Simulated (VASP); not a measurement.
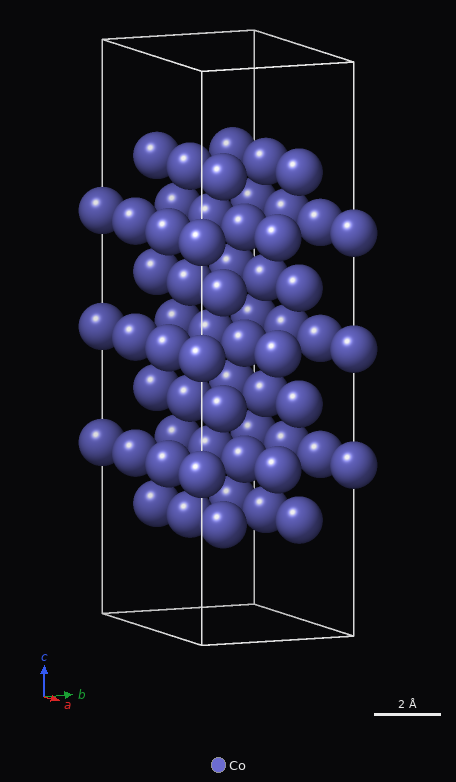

**Figure 1.** The input geometry (spheres-only view of the 3 × 2 repeat of the cell, with the vacuum cut short, seen slightly off an axis).

Single-point calculation, with input and output: Co (part 1 of 2)

Co (slab, 7 atoms in the cell), computed with Kohn-Sham DFT of a periodic cell, PBE, VASP PAW PBE potentials, recommended, spin-polarised (VASP 6.6.1).

The structure derives from an entry of the Crystallography Open Database. It belongs to a series of runs on one base structure; here: scf = ALGO=Fast IMIX=4 AMIX=0.4 BMIX=1.0 MAXMIX=-45 NELMDL=-5 EDIFF=1e-06 NELM=60 AMIX_MAG=1.6 BMIX_MAG=1.0 empty=12; the (1 0 0) slab of Co, cut from the database cell, not relaxed.

### INCAR
```
PREC = Accurate
ENCUT = 520
EDIFF = 1E-6
ISMEAR = 0
SIGMA = 0.05
LREAL = False
LASPH = True
NELM = 60
ALGO = Fast
ISIF = 2
LWAVE = False
LCHARG = False
ISPIN = 2
MAGMOM = 2 2 2 2 2 2 2
LORBIT = 11
LMAXMIX = 4
LDIPOL = True
IDIPOL = 3
DIPOL = 0.5 0.5 0.500
GGA = PE
IMIX = 4
AMIX = 0.4
BMIX = 1.0
MAXMIX = -45
NELMDL = -5
AMIX_MAG = 1.6
BMIX_MAG = 1.0
NBANDS = 44
```

### KPOINTS
```
regular mesh
0
Gamma
  6 6 1
```

### POSCAR
```
Co
1.0
    2.5395032940      0.0000000000      0.0000000000
    0.0000000000      2.5395032940      0.0000000000
    0.0000000000      0.0000000000     25.7742000000
Co
7
Direct
    0.5000000000      0.5000000000      0.2909886631
    0.0000000000      0.0000000000      0.3606591087
    0.5000000000      0.5000000000      0.4303295544
    0.0000000000      0.0000000000      0.5000000000
    0.5000000000      0.5000000000      0.5696704456
    0.0000000000      0.0000000000      0.6393408913
    0.5000000000      0.5000000000      0.7090113369
```

Run as:
```bash
cat potpaw_PBE.64/Co/POTCAR > POTCAR
mpirun -np 1 vasp_std > vasp.out
```

### OSZICAR
```
N       E                     dE             d eps       ncg     rms          rms(c)
DAV:   1     0.474206048120E+03    0.47421E+03   -0.27637E+04  1760   0.157E+03
DAV:   2    -0.163511674585E+02   -0.49056E+03   -0.46607E+03  1764   0.342E+02
DAV:   3    -0.529592336570E+02   -0.36608E+02   -0.32968E+02  1884   0.131E+02
DAV:   4    -0.540880094685E+02   -0.11288E+01   -0.10927E+01  1860   0.241E+01
DAV:   5    -0.541243568705E+02   -0.36347E-01   -0.36050E-01  2320   0.282E+00    0.260E+01
RMM:   6    -0.763597807929E+02   -0.22235E+02   -0.89594E+01  1894   0.792E+01    0.589E+01
RMM:   7    -0.654887579458E+02    0.10871E+02   -0.26940E+01  1913   0.383E+01    0.496E+01
RMM:   8    -0.544908908975E+02    0.10998E+02   -0.22306E+01  1837   0.392E+01    0.387E+01
RMM:   9    -0.471419204412E+02    0.73490E+01   -0.89956E+00  1807   0.243E+01    0.255E+01
RMM:  10    -0.466613772197E+02    0.48054E+00   -0.22003E+00  1843   0.126E+01    0.105E+01
RMM:  11    -0.473971673632E+02   -0.73579E+00   -0.18111E+00  1888   0.951E+00    0.180E+01
RMM:  12    -0.467743947076E+02    0.62277E+00   -0.72760E-01  1837   0.711E+00    0.849E+00
RMM:  13    -0.467512280868E+02    0.23167E-01   -0.22850E-01  1869   0.268E+00    0.689E+00
RMM:  14    -0.469213302326E+02   -0.17010E+00   -0.17206E-01  1890   0.239E+00    0.704E+00
RMM:  15    -0.467688840475E+02    0.15245E+00   -0.60150E-02  1845   0.147E+00    0.323E+00
RMM:  16    -0.467510196799E+02    0.17864E-01   -0.16043E-02  1850   0.549E-01    0.192E+00
RMM:  17    -0.467808872118E+02   -0.29868E-01   -0.80144E-03  1922   0.488E-01    0.106E+00
RMM:  18    -0.468468243072E+02   -0.65937E-01   -0.19875E-02  2137   0.536E-01    0.834E-01
RMM:  19    -0.468666074882E+02   -0.19783E-01   -0.38460E-03  1931   0.324E-01    0.861E-01
RMM:  20    -0.468890121832E+02   -0.22405E-01   -0.49010E-03  2017   0.225E-01    0.769E-01
RMM:  21    -0.469066648018E+02   -0.17653E-01   -0.11200E-02  2283   0.414E-01    0.514E-01
RMM:  22    -0.469026058272E+02    0.40590E-02   -0.94169E-03  2277   0.356E-01    0.540E-01
RMM:  23    -0.469043944891E+02   -0.17887E-02   -0.30424E-03  2043   0.268E-01    0.169E-01
RMM:  24    -0.469102611015E+02   -0.58666E-02   -0.11074E-03  1973   0.123E-01    0.200E-01
RMM:  25    -0.469216011069E+02   -0.11340E-01   -0.64643E-04  1965   0.957E-02    0.123E-01
RMM:  26    -0.469327827784E+02   -0.11182E-01   -0.63732E-04  2048   0.846E-02    0.755E-02
RMM:  27    -0.469424862624E+02   -0.97035E-02   -0.33120E-04  1991   0.713E-02    0.506E-02
RMM:  28    -0.469562458198E+02   -0.13760E-01   -0.65382E-04  2092   0.564E-02    0.447E-02
RMM:  29    -0.469691601838E+02   -0.12914E-01   -0.64303E-04  2120   0.485E-02    0.572E-02
RMM:  30    -0.469722408190E+02   -0.30806E-02   -0.90443E-05  1810   0.227E-02    0.409E-02
RMM:  31    -0.469743247808E+02   -0.20840E-02   -0.74368E-05  1627   0.144E-02    0.242E-02
RMM:  32    -0.469750976694E+02   -0.77289E-03   -0.32302E-05  1497   0.989E-03    0.122E-02
RMM:  33    -0.469753903353E+02   -0.29267E-03   -0.12977E-05  1386   0.701E-03    0.842E-03
RMM:  34    -0.469754741064E+02   -0.83771E-04   -0.65415E-06  1306   0.603E-03    0.121E-02
RMM:  35    -0.469754980480E+02   -0.23942E-04   -0.15566E-06  1159   0.410E-03    0.100E-02
RMM:  36    -0.469755049296E+02   -0.68816E-05   -0.31391E-07  1018   0.260E-03    0.443E-03
RMM:  37    -0.469755093741E+02   -0.44445E-05   -0.22081E-07   787   0.192E-03    0.175E-03
RMM:  38    -0.469755142101E+02   -0.48359E-05   -0.21502E-07   905   0.177E-03    0.111E-03
RMM:  39    -0.469755226849E+02   -0.84748E-05   -0.18027E-07   607   0.132E-03    0.867E-04
RMM:  40    -0.469755256795E+02   -0.29946E-05   -0.71339E-08   387   0.102E-03    0.557E-04
RMM:  41    -0.469755269484E+02   -0.12689E-05   -0.38324E-08   309   0.917E-04    0.355E-04
RMM:  42    -0.469755273580E+02   -0.40965E-06   -0.19061E-08   234   0.853E-04
   1 F= -.46975527E+02 E0= -.46969649E+02  d E =-.117572E-01  mag=    12.0028
```

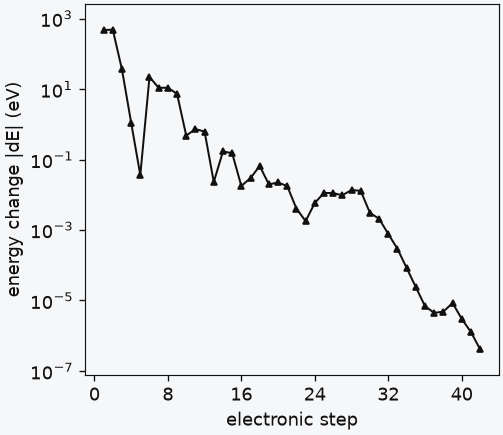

**Figure 2.** Convergence of the self-consistent field: energy change |dE| against the electronic step. It takes 42 electronic steps. The density is held fixed in the first few steps, and dE rises again when its update begins.

### Parts of OUTCAR
```
PREC = Accurate
   ENCUT = 520
   EDIFF = 1E-6
   ISMEAR = 0
   LREAL = False
   LASPH = True
   NELM = 60
   ISIF = 2
   ISPIN = 2
   LORBIT = 11
   GGA = PE
   IMIX = 4
   AMIX = 0.4
   NELMDL = -5
   AMIX_MAG = 1.6

 Found     10 irreducible k-points:

 Following reciprocal coordinates:
            Coordinates               Weight
  0.000000  0.000000  0.000000      1.000000
  0.166667  0.000000  0.000000      4.000000
  0.333333  0.000000  0.000000      4.000000
  0.500000  0.000000  0.000000      2.000000
  0.166667  0.166667  0.000000      4.000000
  0.333333  0.166667  0.000000      8.000000
   k-points           NKPTS =     10   k-points in BZ     NKDIM =     10   number of bands    NBANDS=     44
   number of dos      NEDOS =    301   number of ions     NIONS =      7
   total plane-waves  NPLWV =  76800
   dimension x,y,z NGX =    20 NGY =   20 NGZ =  192
   dimension x,y,z NGXF=    40 NGYF=   40 NGZF=  384
   ions per type =               7
   NGX,Y,Z   is equivalent  to a cutoff of  13.09, 13.09, 12.38 a.u.
   NGXF,Y,Z  is equivalent  to a cutoff of  26.19, 26.19, 24.77 a.u.
 SYSTEM =  unknown system
   PREC   = accura    normal or accurate (medium, high low for compatibility)
   ISTART =      0    job   : 0-new  1-cont  2-samecut
   ICHARG =      2    charge: 1-file 2-atom 10-const
   ISPIN  =      2    spin polarized calculation?
   LNONCOLLINEAR =      F non collinear calculations
   LSORBIT =      F    spin-orbit coupling
   LASPH  =      T    aspherical Exc in radial PAW
   ENCUT  =  520.0 eV  38.22 Ry    6.18 a.u.   4.72  4.72 47.92*2*pi/ulx,y,z
   NELM   =     60;   NELMIN=  2; NELMDL= -5     # of ELM steps
   EDIFF  = 0.1E-05   stopping-criterion for ELM
   LREAL  =      F    real-space projection
   EDIFFG = 0.1E-04   stopping-criterion for IOM
   NSW    =      0    number of steps for IOM
   IBRION =     -1    ionic relax: 0-MD 1-quasi-New 2-CG
   NFREE  =      0    steps in history (QN), initial steepest desc. (CG)
   ISIF   =      2    stress and relaxation
   ISYM   =      2    0-nonsym 1-usesym 2-fastsym
   POTIM  = 0.5000    time-step for ionic-motion
   TEBEG  =    0.0;   TEEND  =   0.0 temperature during run
   PSTRESS=    0.0 pullay stress
   NELECT =      63.0000    total number of electrons
   NUPDOWN=      -1.0000    fix difference up-down
   EMIN   =  10.00;   EMAX   =-10.00  energy-range for DOS
   EFERMI =   0.00;   METHOD = LEGACY
   ISMEAR =     0;   SIGMA  =   0.05  broadening in eV -4-tet -1-fermi 0-gaus
   EFERMI_NEDOS =   21; number of points for ismear=-14 and -15
   IALGO  =     68    algorithm
   IMIX   =      4    mixing-type and parameters
     AMIX     =   0.40;   BMIX     =  1.00
     AMIX_MAG =   1.60;   BMIX_MAG =  1.00
  volume/ion in A,a.u.               =      23.75       160.24
  Fermi-wavevector in a.u.,A,eV,Ry     =   1.184752  2.238857 19.097643  1.403637
  Thomas-Fermi vector in A             =   2.320960
   LORBIT       =     11    0 simple, 1 ext, 2 COOP (PROOUT), +10 PAW based schemes
   GGA     = PE    functional components
   LHFCALC =     F    Hartree Fock is set to
   AEXX    =    0.0000 exact exchange contribution
   IVDW    =     0    specifies the selected vdW correction
   LEPSILON=     F    determine dielectric tensor
   LRPA    =     F    only Hartree local field effects (RPA)
 spin polarized calculation
 RMM-DIIS sequential band-by-band and
 Gauss-broadening in eV      SIGMA  =   0.05
  energy-cutoff  :      520.00
  volume of cell :      166.22
 maximum number of plane-waves:      4523
 NGX is ok and might be reduce to    20
   NGX =  9   NGY =  9   NGZ = 95

 number of electron      63.0000022 magnetization      12.0028472

 dipolmoment           0.000000      0.000000      0.000000 electrons x Angstroem

 Free energy of the ion-electron system (eV)
  ---------------------------------------------------
  ext. energy  EPLUGINS =         0.00000000
  ---------------------------------------------------
  free energy    TOTEN  =       -46.97552736 eV

  energy without entropy =      -46.96377014  energy(sigma->0) =      -46.96964875

 E-fermi :   2.4096     XC(G=0):  -7.1511     alpha+bet : -8.1002

 val. band max:        2.4049612754   @ k =   0.3333   0.3333   0.0000
 cond. band min:       2.4176979432   @ k =   0.1667   0.0000   0.0000
 fundamental gap:      0.0127366678
 Fermi energy:         2.4095556041

 spin component 1

 k-point     1 :       0.0000    0.0000    0.0000
  band No.  band energies     occupation
      1      -6.0747      1.00000
      2      -5.4584      1.00000
      3      -4.4843      1.00000
      4      -3.3942      1.00000
      5      -2.6545      1.00000
      6      -2.5525      1.00000
      7      -2.4923      1.00000
      8      -1.9679      1.00000
      9      -1.7788      1.00000
     10      -1.4682      1.00000
     11      -1.1276      1.00000
     12      -0.7812      1.00000
     13      -0.5217      1.00000
     14      -0.3449      1.00000
     15      -0.1974      1.00000
     16      -0.1974      1.00000
     17      -0.0253      1.00000
     18      -0.0105      1.00000
     19      -0.0105      1.00000
     20       0.0465      1.00000
     21       0.2910      1.00000
     22       0.2910      1.00000
     23       0.3537      1.00000
     24       0.5031      1.00000
     25       0.5881      1.00000
     26       0.6557      1.00000
     27       0.6696      1.00000
     28       0.6696      1.00000
     29       0.6960      1.00000
     30       0.8149      1.00000
     31       0.9303      1.00000
     32       1.0569      1.00000
     33       1.0569      1.00000
     34       1.0953      1.00000
     35       1.2084      1.00000
     36       1.3283      1.00000
     37       1.3997      1.00000
     38       1.3997      1.00000
     39       1.6400      1.00000
     40       1.6400      1.00000
     41       1.7721      1.00000
     42       3.1106      0.00000
     43       4.1845      0.00000

 k-point     2 :       0.1667    0.0000    0.0000
  band No.  band energies     occupation
      1      -5.3960      1.00000
      2      -4.8114      1.00000
      3      -3.8964      1.00000
      4      -2.8956      1.00000
      5      -2.2729      1.00000
      6      -2.1705      1.00000
      7      -2.1188      1.00000
      8      -1.7358      1.00000
      9      -1.5650      1.00000
     10      -1.2754      1.00000
     11      -0.9681      1.00000
     12      -0.6858      1.00000
     13      -0.5054      1.00000
     14      -0.3557      1.00000
     15      -0.3140      1.00000
     16      -0.2025      1.00000
     17      -0.1569      1.00000
     18      -0.1355      1.00000
     19      -0.0982      1.00000
     20      -0.0222      1.00000
     21       0.1272      1.00000
     22       0.1450      1.00000
     23       0.2357      1.00000
     24       0.3422      1.00000
     25       0.4005      1.00000
     26       0.5156      1.00000
     27       0.5445      1.00000
     28       0.6106      1.00000
     29       0.6545      1.00000
     30       0.6678      1.00000
     31       0.7226      1.00000
     32       0.7360      1.00000
     33       0.9647      1.00000
     34       0.9839      1.00000
     35       0.9888      1.00000
     36       1.1848      1.00000
     37       1.3588      1.00000
     38       1.5073      1.00000
     39       1.5817      1.00000
     40       1.7564      1.00000
     41       2.9922      0.00000
     42       4.3722      0.00000
     43       5.6234      0.00000

 k-point     3 :       0.3333    0.0000    0.0000
  band No.  band energies     occupation
      1      -3.6321      1.00000
      2      -3.2780      1.00000
      3      -2.7991      1.00000
      4      -2.3437      1.00000
      5      -1.9321      1.00000
      6      -1.6333      1.00000
      7      -1.5472      1.00000
      8      -1.2729      1.00000
      9      -1.0826      1.00000
     10      -0.7778      1.00000
     11      -0.6799      1.00000
     12      -0.4694      1.00000
     13      -0.4325      1.00000
     14      -0.3189      1.00000
     15      -0.2669      1.00000
     16      -0.2374      1.00000
     17      -0.2054      1.00000
     18      -0.2036      1.00000
     19      -0.1884      1.00000
     20      -0.1254      1.00000
     21      -0.0945      1.00000
     22      -0.0479      1.00000
     23      -0.0434      1.00000
     24       0.1952      1.00000
     25       0.2148      1.00000
     26       0.2829      1.00000
     27       0.2867      1.00000
     28       0.4386      1.00000
     29       0.5220      1.00000
     30       0.8354      1.00000
     31       0.9225      1.00000
     32       1.0396      1.00000
     33       1.0950      1.00000
     34       1.2746      1.00000
     35       1.2963      1.00000
     36       1.3167      1.00000
     37       1.4462      1.00000
     38       1.4532      1.00000
     39       1.6162      1.00000
     40       2.9820      0.00000
     41       4.6180      0.00000
     42       6.1711      0.00000
     43       7.4138      0.00000

 k-point     4 :       0.5000    0.0000    0.0000
  band No.  band energies     occupation
      1      -2.4891      1.00000
      2      -2.4809      1.00000
      3      -2.2958      1.00000
      4      -2.2191      1.00000
      5      -2.0095      1.00000
      6      -1.6729      1.00000
      7      -1.5085      1.00000
      8      -0.7850      1.00000
      9      -0.7201      1.00000
     10      -0.7015      1.00000
     11      -0.6152      1.00000
     12      -0.6049      1.00000
     13      -0.4902      1.00000
     14      -0.4693      1.00000
     15      -0.4506      1.00000
     16      -0.4035      1.00000
     17      -0.3567      1.00000
     18      -0.3221      1.00000
     19      -0.2845      1.00000
     20      -0.2060      1.00000
     21      -0.1703      1.00000
     22       0.0126      1.00000
     23       0.0966      1.00000
     24       0.1773      1.00000
     25       0.2583      1.00000
     26       0.5400      1.00000
     27       0.8468      1.00000
     28       0.9371      1.00000
     29       1.0398      1.00000
     30       1.0418      1.00000
     31       1.1903      1.00000
     32       1.2581      1.00000
     33       1.2908      1.00000
     34       1.3932      1.00000
     35       1.4298      1.00000
     36       2.3595      0.92147
     37       2.5251      0.00054
     38       2.8551      0.00000
     39       2.9280      0.00000
     40       3.1101      0.00000
     41       3.1112      0.00000
     42       3.1656      0.00000
     43       6.4542      0.00000
```

Cost: the PBE single point behind this (7 atoms in its input) took 8.2 min of wall time on one MPI rank of Intel Xeon Platinum 8488C (Sapphire Rapids). The host was shared with other jobs.
